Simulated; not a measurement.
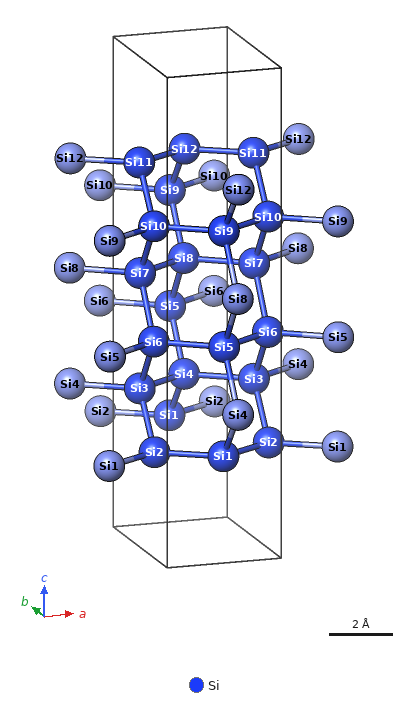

Figure 1. The structure as given in the input (ball-and-stick view of the cell of the calculation, with the vacuum cut short, seen slightly off an axis; neighbours outside the cell are drawn fainter; atoms are numbered from 1 in the order of the input).

**Run report: Si, single-point calculation**

System: Si (slab, 12 atoms in the cell).
Method: DFT, PBEsol, plane waves, PAW, no spin polarisation.

The structure derives from an entry of the Crystallography Open Database. Figures and captions count atoms from 1; the log counts them from 0 in places.

Input
```yaml
crystal:
  lattice:
    - [3.8417168285, 0.0, 0.0]
    - [0.0, 5.4330080417, 0.0]
    - [0.0, 0.0, 24.6042920713]
  atoms:
    - { symbol: Si, position: [0.5, 0.0159024637, 0.313456884] }
    - { symbol: Si, position: [0.0, 0.2340975363, 0.313456884] }
    - { symbol: Si, position: [0.0, 0.507037246, 0.384018766] }
    - { symbol: Si, position: [0.5, 0.742962754, 0.384018766] }
    - { symbol: Si, position: [0.5, 0.0014019102, 0.4609288232] }
    - { symbol: Si, position: [0.0, 0.2485980898, 0.4609288232] }
    - { symbol: Si, position: [0.0, 0.5014019096, 0.5390711732] }
    - { symbol: Si, position: [0.5, 0.7485980904, 0.5390711732] }
    - { symbol: Si, position: [0.5, 0.0070372422, 0.6159812332] }
    - { symbol: Si, position: [0.0, 0.2429627578, 0.6159812332] }
    - { symbol: Si, position: [0.0, 0.5159024586, 0.6865431205] }
    - { symbol: Si, position: [0.5, 0.7340975414, 0.6865431205] }
basis:
  ecutwfc: 420
kpoints:
  mp_grid: { grid: [9, 7, 1] }
hamiltonian:
  xc: pbesol
scf:
  occupations: { method: gaussian, width: 0.05 }
  mixing: { preconditioner: local_kerker }
output:
  forces: true
  eigenvalues: true
efield:
  axis: 3
  dipole_correction: true
  ramp_width: 0.04
```

Launched with:
```bash
dft run input.yaml --threads 1 --pin off --max-ram 2560MiB --backend cpu --events-out ev --progress --plain --runs-dir out
```

What the program printed
```
Engine: dft, x86_64-unknown-linux-gnu
Pseudopotentials: kind: paw
Pseudopotential: Si, paw, valence charge 4, recommended cutoff 420 eV (normal), Si.paw
Functional definition: PBEsol
  exchange = pbesol_x
  correlation = pbesol_c
Crystal: 12 atoms, lattice volume = 513.543 Å³
Basis set: ecut = 420 eV, 10045 PW (Γ), exchange–correlation on 54×80×360 points (8 copies of the dense FFT grid, shifted against one another)
Bands: 36, of which v1, the nominal top of the filled ones, is band 24 counted from 1 (23 counted from 0)
Symmetry: 4 space group operations
k-points: 20 of 63
Non-local potential: Si, projectors of the file, l = 0: 2, l = 1: 2, l = 2: 2
PAW form: soft (Blöchl's): semilocal exchange-correlation on the pseudo side does not see the compensation charge
PAW frozen core: Si, regenerated for the run's functional, and the local potential with it (the file was generated under x = pbe(κ = 0.804, μ = 0.2195149727645171), c = pbe(β = 0.06672455060314922))
PAW one-centre angular grid: Si, 110 points (default); XC on 64 Gauss nodes
Initial density: superposition of atomic densities (neutral atoms: chi_scale 0, normalization atom), corrected by the library's trained network
Initial wavefunctions: pseudopotential atomic-orbital guess
Functional: x = pbesol(κ = 0.804, μ = 0.12345679012345678), c = pbesol(β = 0.046)
SCF iter   1: F=—  HF=-7453.092259 eV  |F-HF|=—  |Δ(HF+E_count)|=         —  Δρ=3.57e-3  dr2=1.08e-1  ethr=1.77e-3  p=-0.000 e·Å  D=-5.13e-9 V/Å  ΔV_dip=0.00 eV  dr2_dipole=7.21e-8  V_vac-E_F(+/−)=4.79/4.79 eV  ⟨swp⟩=9.9  Hψ=4888  notcnv=0  defer=16
efield: sawtooth ramp at fractional position 0.9800 (placed from the atoms, in the widest stretch of the axis that holds none; the zero of the levels goes with the place), width 0.0400; the density the first Hamiltonian is built on has a dipole p = -0.000 e·Å; the dipole correction subtracts the counter field D = -5.13e-9 V/Å, which shifts the + side's vacuum level by +0.00 eV against the − side's; the planar-averaged density in the ramp window peaks in size at 7.5e-6 e/Å³
SCF iter   2: F=—  HF=-7453.075226 eV  |F-HF|=—  |Δ(HF+E_count)|=   1.70e-2  Δρ=1.99e-3  dr2=2.96e-2  ethr=2.24e-4  p=0.000 e·Å  D=1.13e-4 V/Å  ΔV_dip=-0.00 eV  dr2_dipole=6.87e-5  V_vac-E_F(+/−)=4.78/4.79 eV  ⟨swp⟩=1.6  Hψ=917  notcnv=0  defer=77  κ⁻¹=1.0e0(r=1)
SCF iter   3: F=—  HF=-7453.074402 eV  |F-HF|=—  |Δ(HF+E_count)|=   8.24e-4  Δρ=1.13e-3  dr2=1.90e-1  ethr=6.17e-5  p=-0.014 e·Å  D=-5.08e-3 V/Å  ΔV_dip=0.13 eV  dr2_dipole=1.38e-1  V_vac-E_F(+/−)=4.82/4.70 eV  ⟨swp⟩=3.0  Hψ=1089  notcnv=0  defer=77  κ⁻¹=1.1e-1(r=2)
SCF iter   4: F=—  HF=-7453.072919 eV  |F-HF|=—  |Δ(HF+E_count)|=   1.48e-3  Δρ=9.67e-4  dr2=1.19e-1  ethr=6.17e-5  p=0.011 e·Å  D=3.90e-3 V/Å  ΔV_dip=-0.10 eV  dr2_dipole=8.42e-2  V_vac-E_F(+/−)=4.71/4.81 eV  ⟨swp⟩=1.7  Hψ=636  notcnv=0  defer=77  κ⁻¹=1.8e-3(r=3)
SCF iter   5: F=—  HF=-7453.070384 eV  |F-HF|=—  |Δ(HF+E_count)|=   2.53e-3  Δρ=2.55e-4  dr2=8.96e-4  ethr=6.17e-5  p=-0.000 e·Å  D=-9.51e-5 V/Å  ΔV_dip=0.00 eV  dr2_dipole=1.15e-4  V_vac-E_F(+/−)=4.77/4.76 eV  ⟨swp⟩=1.1  Hψ=602  notcnv=0  defer=77  κ⁻¹=1.1e-4(r=4)
SCF iter   6: F=—  HF=-7453.070341 eV  |F-HF|=—  |Δ(HF+E_count)|=   4.34e-5  Δρ=1.00e-4  dr2=1.40e-4  ethr=1.87e-6  p=0.000 e·Å  D=9.62e-5 V/Å  ΔV_dip=-0.00 eV  dr2_dipole=5.56e-5  V_vac-E_F(+/−)=4.78/4.78 eV  ⟨swp⟩=2.1  Hψ=1050  notcnv=0  defer=77  κ⁻¹=1.5e-5(r=5)
SCF iter   7: F=—  HF=-7453.070364 eV  |F-HF|=—  |Δ(HF+E_count)|=   2.27e-5  Δρ=2.95e-5  dr2=9.97e-5  ethr=2.92e-7  p=-0.000 e·Å  D=-8.85e-5 V/Å  ΔV_dip=0.00 eV  dr2_dipole=6.25e-5  V_vac-E_F(+/−)=4.80/4.80 eV  ⟨swp⟩=2.5  Hψ=927  notcnv=0  defer=77  κ⁻¹=1.1e-6(r=6)
SCF iter   8: F=—  HF=-7453.070265 eV  |F-HF|=—  |Δ(HF+E_count)|=   9.86e-5  Δρ=1.75e-5  dr2=5.80e-6  ethr=2.08e-7  p=0.000 e·Å  D=3.13e-5 V/Å  ΔV_dip=-0.00 eV  dr2_dipole=2.38e-6  V_vac-E_F(+/−)=4.80/4.80 eV  ⟨swp⟩=1.1  Hψ=721  notcnv=0  defer=120  κ⁻¹=3.8e-7(r=7)
SCF iter   9: F=-7453.070266 eV  HF=-7453.070266 eV  |F-HF|=1.25e-8  |Δ(HF+E_count)|=   1.03e-6  Δρ=2.42e-6  dr2=9.02e-8  ethr=2.08e-10  p=0.000 e·Å  D=5.81e-6 V/Å  ΔV_dip=-0.00 eV  dr2_dipole=2.42e-9  V_vac-E_F(+/−)=4.80/4.80 eV  ⟨swp⟩=15.6  Hψ=5044  notcnv=0
SCF 1 converged in 9 iterations: F = -7453.070266 eV  dr2 = 9.02e-8
  greatest PAW one-centre occupation: 0.655 electrons in one spin orbital (limit 2), on the Si atom at site 1 (counted from 0), in its partial waves of l = 0
SCF converged after 9 iterations
Stability not checked: this state was not tested for a lower state beside it, because the mixer in use, unlike msr1, does not test its closes by its own steps (another_mixer; see scf.mixing.algorithm and scf.lower_state_search)
Free energy (F): -7453.070266 eV
Harris-Foulkes:  -7453.070266 eV  (|F-HF|=1.25e-8)
Internal energy: -7453.062681 eV  (E = F + TS)
E sigma→0 (E₀):  -7453.066473 eV
Entropy (-TS):   -0.007585 eV (-0.632 meV/atom)
Fermi energy:    0.336198 eV
Dipole field:    D = 0.000047 V/Å  (p = 0.000134 e·Å, saw-weighted, corrected)
Work function:   Φ+ = 4.8036 eV   Φ− = 4.8047 eV
Levels:          The Fermi level and band energies are counted from a zero that moves with the ramp; work functions are not
--- Per-component energies (eV) ---
  E_band       = -223.806283
  E_kinetic    = 481.897746
  E_local      = -12612.280511  (includes V_loc(G=0)·N_el)
  E_nonlocal   = 315.167958
  E_hartree    = 6089.497393
  E_xc         = -653.811959
  E_vxc        = -558.535016  (∫ρ·V_xc dr)
  E_paw        = -5986.819269  (= ΣΔE_a)
  E_vpaw       = -29.027874  (= ΣTr[D̂ρ^β])
  E_aug_tail   = 0.000073  (compensation charges beyond the density's cutoff)
  E_efield     = 0.000000  (sawtooth field / dipole correction)
  E_vefield    = 0.000000  (∫n·V_field dr)
  E_ewald      = 4912.907159
  E_core_change = 0.378728  (= ΣΔE_core)
  E_smearing   = -0.007585  (= −TS)
  E_closure    = 0.000000  (closes the sum)
  Σ components = -7453.070266   (vs F -7453.070266, Δ=0.00e0)
--- Forces (eV/Å), atoms counted from 1 ---
  atom   1  Si    -0.00000000    -0.00322931     0.00198005
  atom   2  Si     0.00000000     0.00322931     0.00198005
  atom   3  Si     0.00000000    -0.00373951    -0.00357141
  atom   4  Si    -0.00000000     0.00373951    -0.00357141
  atom   5  Si    -0.00000000     0.00161647    -0.00203345
  atom   6  Si     0.00000000    -0.00161647    -0.00203345
  atom   7  Si    -0.00000000     0.00162298     0.00202775
  atom   8  Si     0.00000000    -0.00162298     0.00202775
  atom   9  Si     0.00000000    -0.00372793     0.00356575
  atom  10  Si    -0.00000000     0.00372793     0.00356575
  atom  11  Si    -0.00000000    -0.00323089    -0.00195493
  atom  12  Si     0.00000000     0.00323089    -0.00195493
  max |Σ_I F_I| component: 2.75e-5 eV/Å
--- Band table (eV; the first three rows and the last of 20) ---
  k-point 0: bands = ["-11.6766", "-11.1435", "-10.1317", "-8.9587", "-8.1059", "-7.7580", "-7.4333", "-6.7753", "-5.5237", "-3.8784", "-3.7607", "-3.7485", "-2.7069", "-2.6565", "-2.6283", "-2.3087", "-1.7112", "-1.5881", "-1.3343", "-0.8458", "-0.3375", "-0.0328", "-0.0125", "0.6309", "0.8425", "1.0140", "1.3350", "2.0070", "2.2040", "2.5163", "2.9496", "2.9687", "3.0856", "3.2503", "3.3272", "3.5946"]
  k-point 1: bands = ["-11.5877", "-11.0594", "-10.0668", "-8.9832", "-8.6245", "-8.5006", "-6.5026", "-6.4555", "-5.7738", "-4.3462", "-3.4912", "-3.3609", "-2.8424", "-2.5784", "-2.3326", "-2.2394", "-1.6736", "-1.5447", "-1.3187", "-0.8724", "-0.4856", "-0.2825", "0.1930", "0.2146", "0.9464", "1.1251", "1.4497", "1.6468", "2.2222", "2.6468", "2.8158", "2.8491", "3.1346", "3.2956", "3.6912", "3.8297"]
  k-point 2: bands = ["-11.3225", "-10.8095", "-9.8813", "-9.5203", "-9.1883", "-9.0878", "-6.1603", "-6.0227", "-5.3480", "-4.9025", "-3.5478", "-2.8585", "-2.4094", "-2.3465", "-2.2420", "-2.0362", "-1.4250", "-1.4099", "-1.2953", "-0.9868", "-0.8500", "-0.8156", "0.0915", "0.1931", "0.7876", "1.0125", "1.4154", "1.7652", "2.3831", "2.4046", "2.5356", "3.0237", "3.1347", "3.7042", "3.8536", "3.9093"]
  k-point 19: bands = ["-9.5084", "-9.2717", "-8.9697", "-8.7283", "-8.0188", "-7.8075", "-6.7975", "-6.7537", "-6.6564", "-6.5376", "-6.5079", "-6.3697", "-3.7258", "-3.6035", "-3.2249", "-3.0766", "-2.5554", "-2.3376", "-2.0533", "-1.8607", "-1.5771", "-1.3060", "0.0592", "0.2030", "0.6779", "0.6913", "2.6506", "2.7230", "2.9255", "3.2795", "3.4900", "3.8313", "3.8595", "4.1454", "4.2067", "4.6008"]
```

Results in brief

| quantity | value |
| --- | --- |
| outcome | converged |
| electrons treated | 48 |
| free energy | −7453.0703 eV |
| Fermi energy | 0.336 eV |
| gap on the k-point mesh | none (metallic) |
| largest force (length of the vector) | 0.005 eV/Å |
| hardware | 1 thread of Intel Xeon @ 2.50GHz (Skylake/Cascade Lake), 32 GiB of memory available, shared host |
| wall time | 30 s |
| peak memory | 0.72 GiB |

Remarks

Settings chosen away from the usual ones: scf.mixing.preconditioner set to local_kerker.
